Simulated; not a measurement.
# Magnetic order in a calculation of ZrCoF₆

ZrCoF₆ in the cubic space group Fm3̄m. Collinear spins, PBEsol+U. Arrows show the moments; their direction in space is only a way to draw them. Other atoms are drawn small. Thin lines mark a cell that repeats in the calculation.

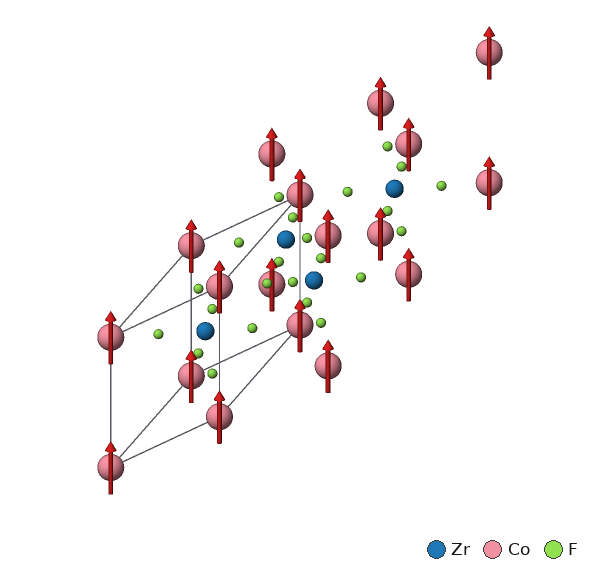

The Co atoms carry 2.63 μB each, as the program attributes them to the atoms. The cell that ran holds one such atom, so the moments of all Co atoms are parallel by construction. One run doesn't tell whether another order has a lower energy.

Measured cost: 2 min on 4 threads of Arm Neoverse V2, shared host (SCF, PBEsol+U, spin-polarised, ZrCoF6, 8 atoms, k-mesh 8×8×8, cutoff 420 eV).
